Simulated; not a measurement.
# C₃H₆FGaO: a spread of methods and bases

Aim: run C₃H₆FGaO under a spread of inputs, and see what each costs and gives.

Method: the settings change from run to run; program: unnamed code, Gaussian basis.

## 1. The molecule

The structure was relaxed beforehand with PBE0-D4 in a triple-zeta def2 set.

SMILES `C[C]1(F)C[O][GaH]1`, 12 atoms, charge 0, spin multiplicity 1.

Atoms are counted from 1 here; the program's logs count them from 0.

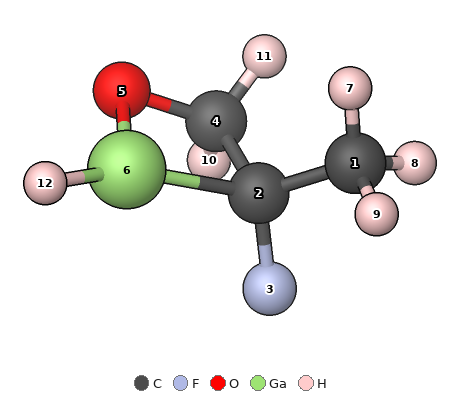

The structure; carbon dark grey, fluorine light blue, oxygen red, gallium green, hydrogen pink; atoms are numbered from 1 in the order of the file.

## 2. B2PLYP/def2-SVPD

This run has density fitting with cc-pVTZ-jkfit, high accuracy.

in.yaml reads:

```yaml
crystal:
  periodic: [false, false, false]
  atoms:
    - {symbol: C, position_ang: [-0.862716, -1.017391, 0.743268]}
    - {symbol: C, position_ang: [-0.440391, 0.219590, 0.003963]}
    - {symbol: F, position_ang: [-1.591005, 0.896306, -0.404458]}
    - {symbol: C, position_ang: [0.524756, 0.002120, -1.178787]}
    - {symbol: O, position_ang: [1.701086, 0.743726, -0.867108]}
    - {symbol: Ga, position_ang: [1.031601, 1.428432, 0.683724]}
    - {symbol: H, position_ang: [0.011507, -1.582353, 1.077133]}
    - {symbol: H, position_ang: [-1.456383, -1.665801, 0.088851]}
    - {symbol: H, position_ang: [-1.466761, -0.769161, 1.617491]}
    - {symbol: H, position_ang: [0.059766, 0.367597, -2.101556]}
    - {symbol: H, position_ang: [0.773232, -1.058786, -1.309747]}
    - {symbol: H, position_ang: [1.715307, 2.435733, 1.647227]}
basis:
  gaussian: {orbitals: def2-SVPD, fitting: {mean_field: cc-pVTZ-jkfit}}
hamiltonian: {xc: {name: B2PLYP}}
accuracy: high
output: {forces: true}
```

Command:

```sh
dft run in.yaml --threads 2 --pin off --events-out ev --progress --plain --max-ram 32768MiB --backend cpu
```

What it wrote, shortened:

```text
Functional definition: B2PLYP
  name "B2PLYP"
  cite "Grimme, J. Chem. Phys. 124, 034108 (2006) doi:10.1063/1.2148954"
  cite "Becke, Phys. Rev. A 38, 3098 (1988) doi:10.1103/PhysRevA.38.3098"
  cite "Lee, Yang & Parr, Phys. Rev. B 37, 785 (1988) doi:10.1103/PhysRevB.37.785"
[...]
782 factors; integrals over basis functions are off by at most 2.0e-1 eV
[...]
mean field -60311.44003454 eV, -2216.4045407070 hartree, gradient 5.8e-8 eV, S^2 0.000000; 0 other end points of the search recorded, 0 dependent functions left out
14 core orbitals not correlated: weight in the atoms' cores, before any rotation towards them, 1.000 or more for the frozen orbitals, at most 0.000 for the correlated occupied ones
reference -60311.44006493 eV, -2216.4045418239 hartree; 22, 22 occupied and 156, 156 virtual orbitals, 782 factors
second order -34.79561469 eV of doubles, -0.00000000 eV of singles
[...]
Total energy: -60320.83488090 eV, -2216.7497949426 hartree
Atom 0 at    -0.862716    -1.017391     0.743268 Å, force    -0.056239    -0.098056     0.053653 eV/Å
Atom 1 at    -0.440391     0.219590     0.003963 Å, force     0.289856    -0.074924     0.175431 eV/Å
Atom 2 at    -1.591005     0.896306    -0.404458 Å, force    -0.391226     0.253786    -0.170316 eV/Å
Atom 3 at     0.524756     0.002120    -1.178787 Å, force    -0.232941    -0.239202    -0.242436 eV/Å
Atom 4 at     1.701086     0.743726    -0.867108 Å, force     0.399098     0.086716    -0.156064 eV/Å
Atom 5 at     1.031601     1.428432     0.683724 Å, force     0.070230     0.362168     0.456284 eV/Å
Atom 6 at     0.011507    -1.582353     1.077133 Å, force     0.163521    -0.099666     0.063645 eV/Å
Atom 7 at    -1.456383    -1.665801     0.088851 Å, force    -0.105068    -0.111507    -0.122199 eV/Å
Atom 8 at    -1.466761    -0.769161     1.617491 Å, force    -0.109325     0.050495     0.159488 eV/Å
Atom 9 at     0.059766     0.367597    -2.101556 Å, force    -0.059714     0.063452    -0.156939 eV/Å
Atom 10 at     0.773232    -1.058786    -1.309747 Å, force     0.056964    -0.164307    -0.038822 eV/Å
Atom 11 at     1.715307     2.435733     1.647227 Å, force    -0.025156    -0.028955    -0.021725 eV/Å
Dipole moment:    -0.037894    -0.127328     0.453660 e Å
```

It took 31 s on 2 threads of AMD EPYC 7R13, shared host; peak memory 0.61 GiB.

Largest force 0.587 eV/Å, dipole 2.27 D.

## 3. r2SCAN0/def2-SVPD

Edit in.yaml of step 2 so:

```diff
@@ -16,5 +16,4 @@
 basis:
-  gaussian: {orbitals: def2-SVPD, fitting: {mean_field: cc-pVTZ-jkfit}}
-hamiltonian: {xc: {name: B2PLYP}}
-accuracy: high
+  gaussian: {orbitals: def2-SVPD}
+hamiltonian: {xc: {name: r2SCAN0}}
 output: {forces: true}
```

Launched as before.

What it wrote, shortened:

```text
Functional definition: r2SCAN0
  name "r2SCAN0"
  cite "Bursch, Neugebauer, Ehlert & Grimme, J. Chem. Phys. 156, 134105 (2022) doi:10.1063/5.0086040"
  cite "Furness, Kaplan, Ning, Perdew & Sun, J. Phys. Chem. Lett. 11, 8208 (2020) doi:10.1021/acs.jpclett.0c02405"
  cite "Furness, Kaplan, Ning, Perdew & Sun, J. Phys. Chem. Lett. 11, 9248 (2020) doi:10.1021/acs.jpclett.0c03077"
  parent r2scan
[...]
1711 factors; their error is unknown
[...]
mean field -60331.93639427 eV, -2217.1577680342 hartree, gradient 4.3e-5 eV, S^2 0.000000; 0 other end points of the search recorded, 0 dependent functions left out
[...]
reference -60331.93640778 eV, -2217.1577685307 hartree; 36, 36 occupied and 156, 156 virtual orbitals, 1711 factors
Total energy: -60331.93640778 eV, -2217.1577685307 hartree
Atom 0 at    -0.862716    -1.017391     0.743268 Å, force    -0.014108     0.052220    -0.020448 eV/Å
[...]
Atom 2 at    -1.591005     0.896306    -0.404458 Å, force     0.100643    -0.049144     0.001567 eV/Å
Atom 3 at     0.524756     0.002120    -1.178787 Å, force     0.100044     0.092133     0.022502 eV/Å
Atom 4 at     1.701086     0.743726    -0.867108 Å, force    -0.217313    -0.037952     0.099880 eV/Å
Atom 5 at     1.031601     1.428432     0.683724 Å, force     0.036097     0.035779    -0.017031 eV/Å
Atom 6 at     0.011507    -1.582353     1.077133 Å, force     0.070301    -0.028918     0.016358 eV/Å
Atom 7 at    -1.456383    -1.665801     0.088851 Å, force    -0.037064    -0.037604    -0.058621 eV/Å
Atom 8 at    -1.466761    -0.769161     1.617491 Å, force    -0.046325     0.027680     0.058729 eV/Å
Atom 9 at     0.059766     0.367597    -2.101556 Å, force    -0.030150     0.031205    -0.066782 eV/Å
Atom 10 at     0.773232    -1.058786    -1.309747 Å, force     0.022175    -0.073457    -0.018986 eV/Å
Atom 11 at     1.715307     2.435733     1.647227 Å, force    -0.062884    -0.096314    -0.090489 eV/Å
Dipole moment:    -0.033697    -0.121244     0.466492 e Å
```

It took 11 s on 2 threads of AMD EPYC 7R13, shared host; peak memory 0.7 GiB.

Largest force 0.242 eV/Å, dipole 2.32 D.

## 4. BHLYP/def2-TZVPD

Set apart from the defaults: density fitting with cc-pVTZ-jkfit, a point charge of 2.00 e beside it.

Edit in.yaml of step 3 so:

```diff
@@ -16,4 +16,4 @@
 basis:
-  gaussian: {orbitals: def2-SVPD}
-hamiltonian: {xc: {name: r2SCAN0}}
+  gaussian: {orbitals: def2-TZVPD, fitting: {mean_field: cc-pVTZ-jkfit}, point_charges: [{charge: 2.00, position_ang: [5.778, -0.703, 0.489]}]}
+hamiltonian: {xc: {name: BHLYP}}
 output: {forces: true}
```

Command:

```sh
dft run in.yaml --threads 2 --pin off --events-out ev --progress --plain --max-ram 32768MiB --backend cuda --devices 0, --max-vram 18GiB
```

What it wrote, shortened:

```text
Functional definition: BHLYP
  name "BHLYP"
  cite "Becke, J. Chem. Phys. 98, 1372 (1993) doi:10.1063/1.464304"
  cite "Becke, Phys. Rev. A 38, 3098 (1988) doi:10.1103/PhysRevA.38.3098"
  cite "Lee, Yang & Parr, Phys. Rev. B 37, 785 (1988) doi:10.1103/PhysRevB.37.785"
[...]
782 factors; integrals over basis functions are off by at most 8.3e-1 eV
[...]
mean field -60349.10312821 eV, -2217.7886338702 hartree, gradient 3.2e-5 eV, S^2 0.000000; 0 other end points of the search recorded, 0 dependent functions left out
[...]
reference -60349.10334375 eV, -2217.7886417912 hartree; 36, 36 occupied and 263, 263 virtual orbitals, 782 factors
Total energy: -60349.10334375 eV, -2217.7886417912 hartree
Atom 0 at    -0.862716    -1.017391     0.743268 Å, force    -0.154024    -0.148149     0.084530 eV/Å
Atom 1 at    -0.440391     0.219590     0.003963 Å, force    -0.334953     0.229701    -0.140819 eV/Å
Atom 2 at    -1.591005     0.896306    -0.404458 Å, force     0.742286    -0.326837     0.195316 eV/Å
Atom 3 at     0.524756     0.002120    -1.178787 Å, force    -0.481392    -0.439823    -0.524040 eV/Å
Atom 4 at     1.701086     0.743726    -0.867108 Å, force     0.894922    -0.252576     0.220863 eV/Å
Atom 5 at     1.031601     1.428432     0.683724 Å, force    -0.881674     0.437738     0.237699 eV/Å
Atom 6 at     0.011507    -1.582353     1.077133 Å, force    -0.191699     0.091675    -0.046222 eV/Å
Atom 7 at    -1.456383    -1.665801     0.088851 Å, force     0.167217     0.204240     0.198935 eV/Å
Atom 8 at    -1.466761    -0.769161     1.617491 Å, force     0.173783    -0.076526    -0.265702 eV/Å
Atom 9 at     0.059766     0.367597    -2.101556 Å, force     0.263983    -0.079693     0.319155 eV/Å
Atom 10 at     0.773232    -1.058786    -1.309747 Å, force    -0.112720     0.351218     0.023877 eV/Å
Atom 11 at     1.715307     2.435733     1.647227 Å, force     0.228231    -0.139103    -0.066517 eV/Å
Dipole moment:    -0.597168    -0.036351     0.432443 e Å
```

It took 3.9 s on 1 × H100 (card shared with other runs) with 2 threads of AMD EPYC 7R13, shared host; peak host memory 0.85 GiB.

Largest force 1.013 eV/Å, dipole 3.55 D.

## 5. CAM-B3LYP/def2-TZVPD

Set apart from the defaults: coordinates scaled by 1.12, D4 dispersion.

in.yaml reads:

```yaml
crystal:
  periodic: [false, false, false]
  atoms:
    - {symbol: C, position_ang: [-0.966242, -1.139478, 0.832460]}
    - {symbol: C, position_ang: [-0.493238, 0.245941, 0.004438]}
    - {symbol: F, position_ang: [-1.781925, 1.003862, -0.452993]}
    - {symbol: C, position_ang: [0.587727, 0.002375, -1.320241]}
    - {symbol: O, position_ang: [1.905217, 0.832973, -0.971161]}
    - {symbol: Ga, position_ang: [1.155394, 1.599844, 0.765771]}
    - {symbol: H, position_ang: [0.012888, -1.772236, 1.206389]}
    - {symbol: H, position_ang: [-1.631149, -1.865697, 0.099513]}
    - {symbol: H, position_ang: [-1.642773, -0.861461, 1.811590]}
    - {symbol: H, position_ang: [0.066938, 0.411708, -2.353742]}
    - {symbol: H, position_ang: [0.866020, -1.185840, -1.466916]}
    - {symbol: H, position_ang: [1.921143, 2.728021, 1.844894]}
basis:
  gaussian: {orbitals: def2-TZVPD}
hamiltonian: {xc: {name: CAM-B3LYP}, dispersion: d4}
output: {forces: true}
```

The command is unchanged.

What it wrote, shortened:

```text
Functional definition: CAM-B3LYP
  name "CAM-B3LYP"
  cite "Yanai, Tew & Handy, Chem. Phys. Lett. 393, 51 (2004) doi:10.1016/j.cplett.2004.06.011"
  cite "Iikura, Tsuneda, Yanai & Hirao, J. Chem. Phys. 115, 3540 (2001) doi:10.1063/1.1383587"
  cite "Becke, Phys. Rev. A 38, 3098 (1988) doi:10.1103/PhysRevA.38.3098"
  cite "Lee, Yang & Parr, Phys. Rev. B 37, 785 (1988) doi:10.1103/PhysRevB.37.785"
  cite "Vosko, Wilk & Nusair, Can. J. Phys. 58, 1200 (1980) doi:10.1139/p80-159"
[...]
  # Exact exchange under (alpha + beta erf(omega r))/r, Becke's under what is left of 1/r.
[...]
1619 factors; their error is unknown
615 factors; integrals over basis functions are off by at most 2.7e-5 eV
[...]
mean field -60349.99336023 eV, -2217.8213492936 hartree, gradient 5.8e-5 eV, S^2 0.000000; 0 other end points of the search recorded, 0 dependent functions left out
[...]
Atom 2 at    -1.781925     1.003862    -0.452993 Å, force     3.141073    -1.926870     1.063794 eV/Å
Atom 3 at     0.587727     0.002375    -1.320241 Å, force     0.039183     0.288438    -0.078249 eV/Å
Atom 4 at     1.905217     0.832973    -0.971161 Å, force    -4.289196    -1.011187     1.591802 eV/Å
Atom 5 at     1.155394     1.599844     0.765771 Å, force     0.216609    -1.043072    -1.982131 eV/Å
Atom 6 at     0.012888    -1.772236     1.206389 Å, force    -2.448954     1.795027    -1.062885 eV/Å
Atom 7 at    -1.631149    -1.865697     0.099513 Å, force     1.751676     1.983106     1.858556 eV/Å
Atom 8 at    -1.642773    -0.861461     1.811590 Å, force     1.798346    -0.609306    -2.637563 eV/Å
Atom 9 at     0.066938     0.411708    -2.353742 Å, force     1.461554    -0.910110     2.821559 eV/Å
Atom 10 at     0.866020    -1.185840    -1.466916 Å, force    -0.623849     3.176234     0.571243 eV/Å
Atom 11 at     1.921143     2.728021     1.844894 Å, force    -0.897469    -1.302669    -1.223301 eV/Å
Dipole moment:     0.032731    -0.157804     0.593290 e Å
```

Wall time 6.5 s (1 × H100 (card shared with other runs) with 2 threads of AMD EPYC 7R13, shared host); peak host memory 0.92 GiB.

Largest force 4.685 eV/Å, dipole 2.95 D.

[end of part 1 of 2]
